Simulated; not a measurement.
# S on Cu (Copper) (100), part 4 of 4

Aim: for Cu (Copper), prepare the clean (100) slab, then compare the adsorption sites of S.

DFT PBE+D3(BJ), scalar-relativistic, plane waves, PAW. Earlier steps stand in the parts before.

## Step 6: S at the hollow over Cu site

File input.yaml:

```yaml
crystal:
  lattice:
    - [5.0393684011, 0.0, 0.0]
    - [0.0, 5.0393684011, 0.0]
    - [0.0, 0.0, 26.1267431386]
  atoms:
    - { symbol: Cu, position: [0.25, 0.25, 0.3253371442] }
    - { symbol: Cu, position: [0.25, 0.75, 0.3253371442] }
    - { symbol: Cu, position: [0.75, 0.25, 0.3253371442] }
    - { symbol: Cu, position: [0.75, 0.75, 0.3253371442] }
    - { symbol: Cu, position: [0.5, 0.5, 0.3935310931] }
    - { symbol: Cu, position: [0.5, 0.0, 0.3935310931] }
    - { symbol: Cu, position: [0.0, 0.5, 0.3935310931] }
    - { symbol: Cu, position: [0.0, 0.0, 0.3935310931] }
    - { symbol: Cu, position: [0.75, 0.75, 0.4624484231] }
    - { symbol: Cu, position: [0.75, 0.25, 0.4624484231] }
    - { symbol: Cu, position: [0.25, 0.75, 0.4624484231] }
    - { symbol: Cu, position: [0.25, 0.25, 0.4624484231] }
    - { symbol: Cu, position: [0.0, 0.0, 0.5313921407] }
    - { symbol: Cu, position: [0.0, 0.5, 0.5313921407] }
    - { symbol: Cu, position: [0.5, 0.0, 0.5313921407] }
    - { symbol: Cu, position: [0.5, 0.5, 0.5313921407] }
    - { symbol: Cu, position: [0.25, 0.25, 0.5990550539] }
    - { symbol: Cu, position: [0.25, 0.75, 0.5990550539] }
    - { symbol: Cu, position: [0.75, 0.25, 0.5990550539] }
    - { symbol: Cu, position: [0.75, 0.75, 0.5990550539] }
    - { symbol: S, position: [0.0, 0.0, 0.6595294877] }
basis:
  ecutwfc: 420
kpoints:
  mp_grid: { grid: [6, 6, 1] }
hamiltonian:
  xc: pbe
  dispersion: d3bj
scf:
  occupations: { method: gaussian, width: 0.1 }
output:
  forces: true
  eigenvalues: true
  write_density: true
  write_potential: true
  elf: true
  volumetric_format: npy
relax:
  adjacent_minimum: "off"
  f_tol: 0.03
  max_steps: 70
  constraints: [{ sites: [0, 1, 2, 3, 4, 5, 6, 7] }]
efield:
  axis: 3
  dipole_correction: true
```

Started as:

```console
> dft run input.yaml --threads 4 --pin off --max-ram 10240MiB --backend cpu --events-out ev --progress --plain --runs-dir out
```

Output:

```text
Warning: RAYON_NUM_THREADS=4 ignored (pool sized by the plan → 4); use --threads N
Engine: dft, x86_64-unknown-linux-gnu
Pseudopotentials: kind: paw
Pseudopotential: Cu, paw, valence charge 19, recommended cutoff 420 eV (normal), Cu.paw
Pseudopotential: S, paw, valence charge 6, recommended cutoff 420 eV (normal), S.paw
Functional definition: PBE
  parameter kappa = 0.804
  parameter beta = 0.06672455060314922
  exchange = pbe_x(kappa = kappa, mu = beta*pi^2/3)
  correlation = pbe_c(beta = beta)
Crystal: 21 atoms, lattice volume = 663.495 Å³
Basis set: ecut = 420 eV, 12987 PW (Γ), exchange–correlation on 72×72×360 points (8 copies of the dense FFT grid, shifted against one another)
Bands: 232, of which v1, the nominal top of the filled ones, is band 193 counted from 1 (192 counted from 0)
Symmetry: 8 space group operations
Space group: P4mm (ITA 99), of the structure as read, at distance tolerance 8.7e-5 Å
k-points: 10 of 36
Non-local potential: Cu, projectors of the file, l = 0: 3, l = 1: 2, l = 2: 3, l = 3: 1
Non-local potential: S, projectors of the file, l = 0: 2, l = 1: 2, l = 2: 2
PAW form: soft (Blöchl's): semilocal exchange-correlation on the pseudo side does not see the compensation charge
PAW one-centre angular grid: Cu, 590 points (default); XC on 64 Gauss nodes
PAW one-centre angular grid: S, 110 points (default); XC on 64 Gauss nodes
Initial density: superposition of atomic densities (neutral atoms: chi_scale 0, normalization atom), corrected by the library's trained network
Initial wavefunctions: pseudopotential atomic-orbital guess
Functional: x = pbe(κ = 0.804, μ = 0.2195149727645171), c = pbe(β = 0.06672455060314922)
SCF iter   1: F=—  HF=-133411.879145 eV  |F-HF|=—  |Δ(HF+E_count)|=         —  Δρ=3.55e-3  dr2=8.16e-1  ethr=1.77e-3  p=-0.155 e·Å  D=-4.22e-2 V/Å  ΔV_dip=1.10 eV  dr2_dipole=3.90e-1  V_vac-E_F(+/−)=5.43/4.33 eV  ⟨swp⟩=6.8  Hψ=9580  notcnv=0  defer=215
efield: sawtooth ramp at fractional position 0.9424 (placed from the atoms, in the widest stretch of the axis that holds none; the zero of the levels goes with the place), width 0.1000; the density the first Hamiltonian is built on has a dipole p = -0.155 e·Å; the dipole correction subtracts the counter field D = -4.22e-2 V/Å, which shifts the + side's vacuum level by +1.10 eV against the − side's; the planar-averaged density in the ramp window peaks in size at 5.1e-5 e/Å³
preconditioner: auto → LDOS  [metal: Δε(μ)=0.053 eV  Ē_g=8.566 eV  σ=0.100 eV  W_gap=0.29  n_scr=148 (ndim 8)  ℏωp=21.7 eV  f_vac=0.593  D(μ)=6.20/eV (n_scr^D=22)  β→1.0]
SCF iter   2: F=—  HF=-133411.889983 eV  |F-HF|=—  |Δ(HF+E_count)|=   1.08e-2  Δρ=4.03e-3  dr2=8.89e-2  ethr=2.11e-4  p=-0.136 e·Å  D=-3.70e-2 V/Å  ΔV_dip=0.97 eV  dr2_dipole=5.30e-4  V_vac-E_F(+/−)=5.45/4.48 eV  ⟨swp⟩=2.2  Hψ=3438  notcnv=0  defer=291
SCF iter   3: F=—  HF=-133411.879018 eV  |F-HF|=—  |Δ(HF+E_count)|=   1.10e-2  Δρ=1.83e-3  dr2=1.28e-2  ethr=2.30e-5  p=-0.131 e·Å  D=-3.56e-2 V/Å  ΔV_dip=0.93 eV  dr2_dipole=2.84e-4  V_vac-E_F(+/−)=5.42/4.49 eV  ⟨swp⟩=2.3  Hψ=3208  notcnv=0  defer=291
SCF iter   4: F=—  HF=-133411.877133 eV  |F-HF|=—  |Δ(HF+E_count)|=   1.89e-3  Δρ=8.55e-4  dr2=3.45e-3  ethr=3.33e-6  p=-0.130 e·Å  D=-3.54e-2 V/Å  ΔV_dip=0.92 eV  dr2_dipole=2.56e-4  V_vac-E_F(+/−)=5.40/4.48 eV  ⟨swp⟩=3.0  Hψ=4604  notcnv=0  defer=291
SCF iter   5: F=—  HF=-133411.876653 eV  |F-HF|=—  |Δ(HF+E_count)|=   4.80e-4  Δρ=3.39e-4  dr2=6.29e-4  ethr=8.95e-7  p=-0.129 e·Å  D=-3.51e-2 V/Å  ΔV_dip=0.92 eV  dr2_dipole=8.07e-5  V_vac-E_F(+/−)=5.41/4.49 eV  ⟨swp⟩=2.2  Hψ=3110  notcnv=0  defer=282
SCF iter   6: F=—  HF=-133411.876641 eV  |F-HF|=—  |Δ(HF+E_count)|=   1.17e-5  Δρ=1.32e-4  dr2=9.73e-5  ethr=1.63e-7  p=-0.128 e·Å  D=-3.49e-2 V/Å  ΔV_dip=0.91 eV  dr2_dipole=5.07e-6  V_vac-E_F(+/−)=5.41/4.50 eV  ⟨swp⟩=2.1  Hψ=3096  notcnv=0  defer=282
SCF iter   7: F=-133411.876652 eV  HF=-133411.876658 eV  |F-HF|=6.60e-6  |Δ(HF+E_count)|=   1.70e-5  Δρ=3.79e-5  dr2=1.50e-5  ethr=5.83e-9  p=-0.127 e·Å  D=-3.47e-2 V/Å  ΔV_dip=0.91 eV  dr2_dipole=1.06e-6  V_vac-E_F(+/−)=5.41/4.50 eV  ⟨swp⟩=26.8  Hψ=29217  notcnv=0
SCF 1 converged in 7 iterations: F = -133411.876652 eV  dr2 = 1.50e-5
relax step   1: F+E_penalty+E_count = -133411.87665155 eV  Δ(F+E_penalty+E_count) = +0.000e0 eV  max|allowed force component| = 1.537e0 eV/Å  Δτ_max = 0.0000 Å  (7 SCF iters, dr2 threshold 2.25e-5 eV, accepted)
[... 12 lines left out ...]
relax step   2: F+E_penalty+E_count = -133411.99619975 eV  Δ(F+E_penalty+E_count) = -1.195e-1 eV  max|allowed force component| = 9.477e-1 eV/Å  Δτ_max = 0.0824 Å  (6 SCF iters, dr2 threshold 1.00e-4 eV, accepted)
[... 9 lines left out ...]
relax step   3: F+E_penalty+E_count = -133412.07404652 eV  Δ(F+E_penalty+E_count) = -7.785e-2 eV  max|allowed force component| = 4.980e-2 eV/Å  Δτ_max = 0.1159 Å  (6 SCF iters, dr2 threshold 5.61e-5 eV, accepted)
[... 10 lines left out ...]
relax step   4: F+E_penalty+E_count = -133412.07460452 eV  Δ(F+E_penalty+E_count) = -5.580e-4 eV  max|allowed force component| = 1.701e-2 eV/Å  Δτ_max = 0.0073 Å  (7 SCF iters, accepted)
WARN: The output density's exchange-correlation potential varies sharply where the density is thin. Do not read a vacuum level from v_tot or v_xc, or from such a field of the output density. On a cell that repeats whose density bears no net charge and no dipole along the vacuum's axis use v_es (v_loc + v_h of the components); under efield.dipole_correction with no amplitude use v_es + v_field, which holds any external_charges[].barrier, or the levels of the report's work_function block, which leave it out; under a non-zero efield.amplitude the vacuum is tilted and has no level; on a cell that repeats and bears such a dipole with no correction it is tilted too, and efield.dipole_correction with no amplitude gives each side of its ramp a level where efield: is served; in a cell that repeats whose density bears a net charge (total_charge, or a fill off its count) it is curved and has none; of a slab under crystal.periodic whose density bears no net charge use v_es, which has a level on each side, short of where the two are joined; of another it falls or rises all the way out and has none; of a slab beside external_charges read slab_vacuum_level instead, which it has where they leave it neutral. The grid or the basis barely resolves most such structure, and the values can differ between equally converged runs; as a rule a tighter scf.convergence.dr2_threshold does not remove it. Where the density itself ripples (under the LDA too) a higher basis.ecutwfc lessens it. The files hold the spikes' plane waves up to the density's cutoff. Files: v_tot_of_output_density and the like, and their columns of v_z.tsv (output.write_potential); v_xc_of_output_density and the like, and their columns of v_comp_z.tsv (output.write_potential_components). Measured: with its Gaussian average of σ = 0.25 Å subtracted twice, the exchange-correlation potential is over 0.1 eV at 30 of the grid points where the equally averaged density (valence and model cores) is under 1e-3 e/Å³, and 0.238 eV at the most among them, at an averaged density of 7.8e-9 e/Å³. The input density's (outcome.potential() and, of a run that writes arrays, v_tot and v_xc) is over 0.1 eV, so measured, at 4345 points of its own thin density, 0.263 eV at the most. See output.write_potential in the manual, Limitations
SCF converged after 7 iterations
Free energy (F): -133412.074605 eV
Harris-Foulkes:  -133412.074604 eV  (|F-HF|=6.37e-7)
Internal energy: -133412.042017 eV  (E = F + TS)
E sigma→0 (E₀):  -133412.058311 eV
Entropy (-TS):   -0.032587 eV (-1.552 meV/atom)
Fermi energy:    3.207557 eV
Dipole field:    D = -0.025336 V/Å  (p = -0.092899 e·Å, saw-weighted, corrected)
Work function:   Φ+ = 5.1678 eV   Φ− = 4.5059 eV
Levels:          The Fermi level and band energies are counted from a zero that moves with the ramp; work functions are not
--- Per-component energies (eV) ---
  E_band       = -12345.895197
  E_kinetic    = 6108.780049
  E_local      = -1071021.836380  (includes V_loc(G=0)·N_el)
  E_nonlocal   = 7840.298649
  E_hartree    = 528095.766423
  E_xc         = -1884.713144
  E_vxc        = -2393.857078  (∫ρ·V_xc dr)
  E_paw        = -33870.016429  (= ΣΔE_a)
  E_vpaw       = -9063.920501  (= ΣTr[D̂ρ^β])
  E_aug_tail   = 0.005203  (compensation charges beyond the density's cutoff)
  E_efield     = 0.001177  (sawtooth field / dipole correction)
  E_vefield    = -6.917246  (∫n·V_field dr)
  E_ewald      = 431329.251227
  E_disp       = -9.578792  (pairwise vdW)
  E_smearing   = -0.032587  (= −TS)
  E_closure    = 0.000000  (closes the sum)
  Σ components = -133412.074605   (vs F -133412.074605, Δ=0.00e0)
--- Forces (eV/Å), atoms counted from 1 ---
  atom   1  Cu    -0.00885538    -0.00885538     0.07061576
  atom   2  Cu    -0.00885538     0.00885538     0.07061576
  atom   3  Cu     0.00885538    -0.00885538     0.07061576
  atom   4  Cu     0.00885538     0.00885538     0.07061576
  atom   5  Cu     0.00000000     0.00000000    -0.06074259
  atom   6  Cu     0.00000000     0.00000000    -0.08257712
  atom   7  Cu    -0.00000000     0.00000000    -0.08257712
  atom   8  Cu    -0.00000000     0.00000000    -0.05883382
  atom   9  Cu    -0.00035734    -0.00035734     0.00160493
  atom  10  Cu    -0.00035734     0.00035734     0.00160493
  atom  11  Cu     0.00035734    -0.00035734     0.00160493
  atom  12  Cu     0.00035734     0.00035734     0.00160493
  atom  13  Cu     0.00000000     0.00000000     0.00771824
  atom  14  Cu    -0.00000000     0.00000000     0.00159411
  atom  15  Cu     0.00000000     0.00000000     0.00159411
  atom  16  Cu    -0.00000000     0.00000000    -0.00429647
  atom  17  Cu    -0.01152995    -0.01152995     0.00156324
  atom  18  Cu    -0.01152995     0.01152995     0.00156324
  atom  19  Cu     0.01152995    -0.01152995     0.00156324
  atom  20  Cu     0.01152995     0.01152995     0.00156324
  atom  21  S      0.00000000     0.00000000    -0.01701401
  max |Σ_I F_I| component: 1.05e-6 eV/Å
--- Band table (eV; the first three rows and the last of 10) ---
  k-point 0: bands = ["-109.6179", "-109.5120", "-109.4896", "-109.4411", "-109.4345", "-109.4345", "-109.4289", "-109.4258", "-109.4247", "-109.4177", "-109.3225", "-109.3223", "-109.2998", "-109.2946", "-109.2946", "-109.2889", "-108.9833", "-108.9777", "-108.9777", "-108.9720", "-67.0109", "-66.9787", "-66.9787", "-66.8999", "-66.8990", "-66.8990", "-66.8819", "-66.8819", "-66.8769", "-66.8475", "-66.8425", "-66.8409", "-66.8409", "-66.8223", "-66.8196", "-66.8196", "-66.8011", "-66.7969", "-66.7969", "-66.7913", "-66.7913", "-66.7891", "-66.7868", "-66.7812", "-66.7792", "-66.7792", "-66.7712", "-66.7682", "-66.7682", "-66.7590", "-66.7584", "-66.7428", "-66.7428", "-66.7190", "-66.7070", "-66.7005", "-66.7005", "-66.6946", "-66.6812", "-66.6812", "-66.6724", "-66.6566", "-66.6566", "-66.6286", "-66.6262", "-66.6124", "-66.6124", "-66.6054", "-66.4133", "-66.4107", "-66.4064", "-66.4064", "-66.3461", "-66.3461", "-66.3427", "-66.3399", "-66.3308", "-66.3254", "-66.3254", "-66.3208", "-10.1493", "-6.0182", "-4.7781", "-3.1214", "-2.1309", "-2.1309", "-2.0543", "-1.9690", "-1.9528", "-1.9025", "-1.9025", "-1.8075", "-1.7553", "-1.7484", "-1.7109", "-1.6553", "-1.3295", "-1.2728", "-1.2707", "-1.2398", "-1.2398", "-1.1712", "-1.1712", "-0.9604", "-0.8363", "-0.8363", "-0.7647", "-0.5475", "-0.4577", "-0.4577", "-0.2673", "-0.2438", "-0.2248", "-0.1614", "-0.1291", "-0.1291", "-0.1227", "-0.0544", "-0.0316", "-0.0316", "0.0139", "0.0634", "0.1128", "0.1128", "0.1425", "0.1447", "0.2116", "0.2116", "0.2310", "0.2310", "0.2312", "0.2776", "0.2776", "0.3161", "0.4039", "0.4993", "0.4993", "0.5250", "0.5448", "0.5857", "0.5857", "0.6445", "0.6445", "0.6698", "0.8282", "0.8282", "0.8345", "0.9584", "0.9811", "0.9811", "0.9910", "1.0542", "1.0928", "1.1361", "1.1526", "1.1526", "1.1582", "1.1815", "1.2176", "1.3113", "1.3331", "1.3601", "1.3601", "1.3730", "1.4099", "1.4704", "1.4712", "1.4825", "1.4825", "1.5107", "1.5107", "1.5383", "1.5538", "1.5538", "1.6049", "1.6458", "1.6649", "1.6697", "1.7215", "1.7215", "1.7271", "1.7522", "1.7595", "1.7710", "1.8648", "2.1108", "2.1108", "2.1592", "2.5505", "2.7231", "2.7506", "2.7506", "2.9886", "2.9886", "3.0326", "3.1717", "3.1737", "3.2174", "4.3971", "5.4591", "5.4591", "6.5639", "6.6032", "6.6032", "7.0530", "7.0530", "7.5790", "8.0621", "8.0621", "8.1306", "8.2080", "8.5420", "8.9982", "9.2016", "9.2016", "9.6997", "10.1377", "10.1393", "10.1393", "10.3188", "10.4882", "10.8114", "10.8884", "11.1372", "11.4744", "11.4744", "11.4893", "11.5581", "11.6852", "11.8318", "12.0116", "12.3087"]
[... 3 lines left out ...]
--- Relaxed structure (4 steps of the walk, 4 accepted, 0 SCFs on fresh bases) ---
  F+E_penalty+E_count = -133412.07460452 eV   max|allowed force component| = 1.701e-2 eV/Å
  atoms:
    - { symbol: Cu, position: [0.25, 0.25, 0.32533714419999993] }
    - { symbol: Cu, position: [0.25, 0.7500000000000001, 0.32533714419999993] }
    - { symbol: Cu, position: [0.7500000000000001, 0.25, 0.32533714419999993] }
    - { symbol: Cu, position: [0.7500000000000001, 0.7500000000000001, 0.32533714419999993] }
    - { symbol: Cu, position: [0.5, 0.5, 0.39353109309999995] }
    - { symbol: Cu, position: [0.5, 0.0, 0.39353109309999995] }
    - { symbol: Cu, position: [0.0, 0.5, 0.39353109309999995] }
    - { symbol: Cu, position: [0.0, 0.0, 0.39353109309999995] }
    - { symbol: Cu, position: [0.7492170845424589, 0.7492170845424589, 0.4622247721573103] }
    - { symbol: Cu, position: [0.7492170845424589, 0.25078291545754106, 0.4622247721573103] }
    - { symbol: Cu, position: [0.25078291545754106, 0.7492170845424589, 0.4622247721573103] }
    - { symbol: Cu, position: [0.25078291545754106, 0.25078291545754106, 0.4622247721573103] }
    - { symbol: Cu, position: [-2.1497447844482818e-35, 0.0, 0.5291674435275808] }
    - { symbol: Cu, position: [-2.1497447844482818e-35, 0.5, 0.5306626405452686] }
    - { symbol: Cu, position: [0.5, 0.0, 0.5306626405452686] }
    - { symbol: Cu, position: [0.5, 0.5, 0.5328363444224907] }
    - { symbol: Cu, position: [0.25368422751451447, 0.25368422751451447, 0.6000824910364208] }
    - { symbol: Cu, position: [0.25368422751451447, 0.7463157724854856, 0.6000824910364208] }
    - { symbol: Cu, position: [0.7463157724854856, 0.25368422751451447, 0.6000824910364208] }
    - { symbol: Cu, position: [0.7463157724854856, 0.7463157724854856, 0.6000824910364208] }
    - { symbol: S, position: [7.643537011371669e-35, 0.0, 0.6522043846662077] }
```

It took 3.8 min on 4 threads of Intel Xeon at 2.70GHz, shared host; peak memory 3.4 GiB.

Step by step:

| step | energy from step 1 (eV/cell) | largest force component (eV/Å) |
| --- | --- | --- |
| 1 | 0.0000 | 1.5374 |
| 2 | -0.1195 | 0.9477 |
| 3 | -0.1974 | 0.0498 |
| 4 | -0.1980 | 0.0170 |

Step 1 is the start.

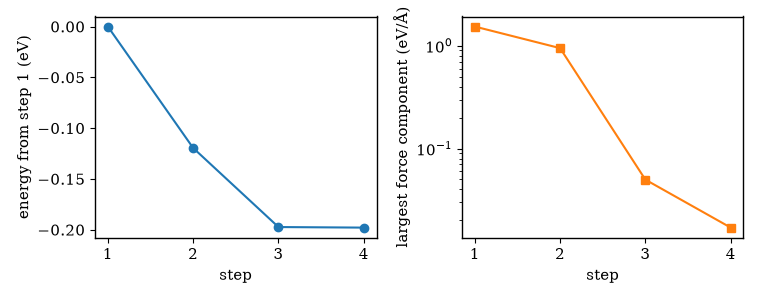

Energy and largest force along the relaxation.

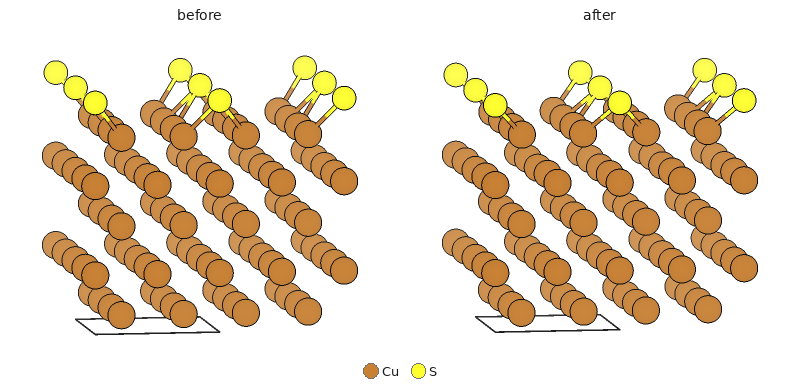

Before and after, at one scale.

From the log: work function 5.17 eV (top face), 4.51 eV (bottom face); dipole along +c -0.093 e·Å per cell.

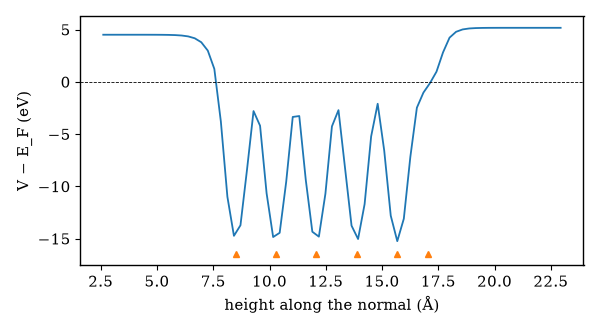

Plane-averaged electrostatic potential energy of an electron across the slab, counted from the Fermi level; triangles mark the atomic planes. The flat parts are the vacuum levels.

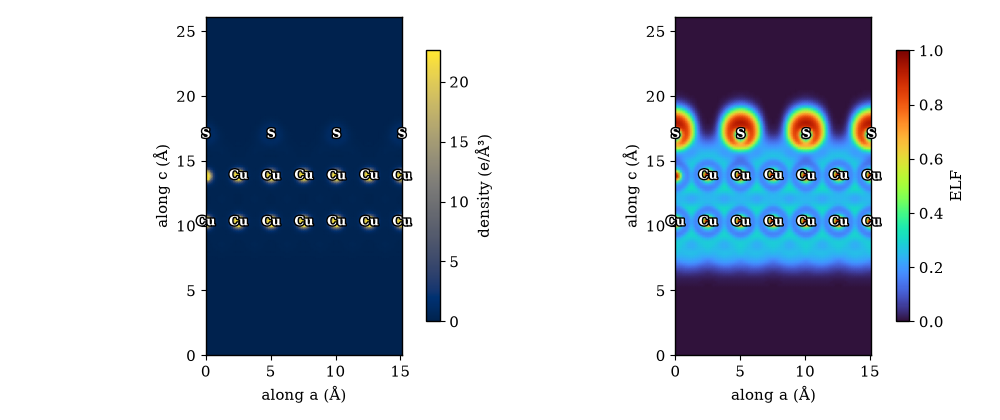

Density (left) and ELF (right) in a lattice plane of the grid's cell (edges 5.04 and 26.13 Å, at 0.000 of the third edge), which holds Cu and S. Only atoms in the plane are labelled; the density scale stops at 22.61 e/Å³. Both are smooth fields of the valence electrons: close to the nuclei they are not physical.

Maxima of ELF outside the ion cores: 0.93 beside S, off the lines to its neighbours, 0.9 Å from S.

## Step 7: S: energies by site

E_ads = E(slab + S) − E(slab) − E(free S), negative where bound. The free S was computed alone in a box, spin-polarised where it has unpaired electrons: -899.001 eV. Places are fractions of a and b; there is one adsorbate per 25.4 Å². Heights count from the highest slab atom, and bonded means within 1.25 times the sum of covalent radii.

| start | ends at | E_ads (eV) | height (Å) | shortest contact (Å) | Δφ, top (eV) | Δ dipole (e·Å) |
| --- | --- | --- | --- | --- | --- | --- |
| top (Cu) at (0.75, 0.75) | (0.75, 0.75), 1 bonded | -3.53 | 1.76 | S–Cu 2.06 | +1.32 | -0.178 |
| bridge (Cu-Cu) at (0.25, 0.00) | (0.25, 0.00), 2 bonded | -4.35 | 1.67 | S–Cu 2.15 | +1.09 | -0.151 |
| hollow over Cu at (0.00, 0.00) | (0.00, 0.00), 4 bonded | -5.35 | 1.36 | S–Cu 2.26 | +0.64 | -0.093 |

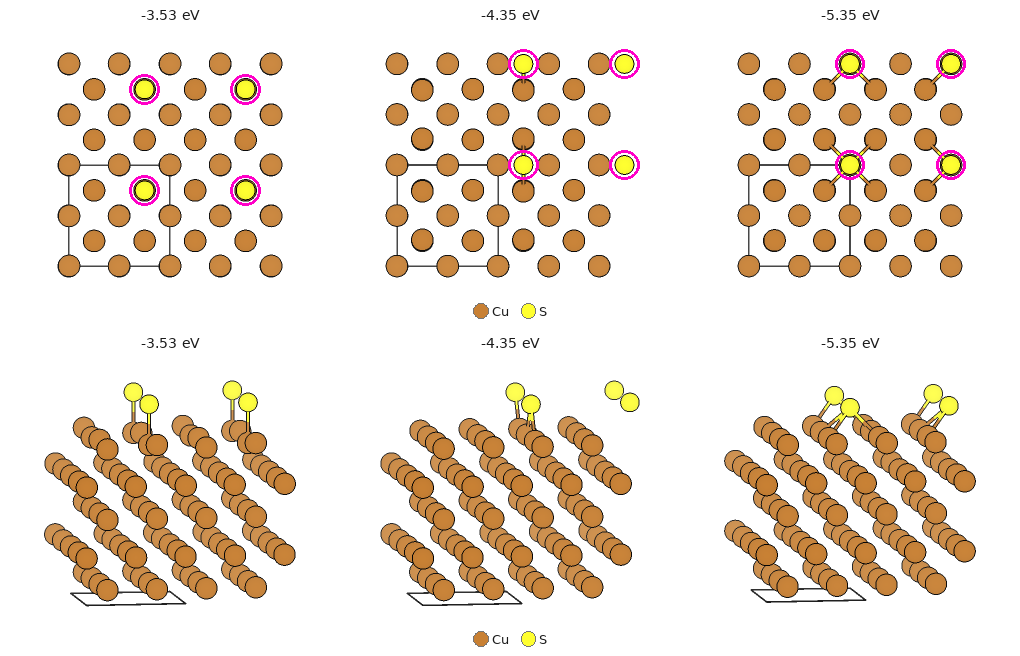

The relaxed ends in the table's order, from above (the anchoring atom ringed) and from the side. 2×2 surface cells are drawn, with atoms on the cell's edges repeated; the outline under the slab is one cell, and the vacuum is left out.

## Step 8: Summary of results

The summary covers parts 1 to 4.

| quantity | value |
| --- | --- |
| clean slab: work function | 4.53 eV |
| S: lowest end | E_ads -5.35 eV, from the hollow over Cu start, 4 bonded, 1.36 Å high |

The strongest binding of S is 5.35 eV, a strong chemical bond when counted from the free atom, not from the element's molecule or solid; the ends span 1.82 eV. It raises the work function by 0.64 eV, as a dipole layer with its negative end outwards does. The slab runs have no spin polarisation, while the free adsorbate has its spin; a moment that survived on the surface would lower E_ads. A start on a symmetric site keeps its symmetry, so an end may be a saddle point and not a minimum.
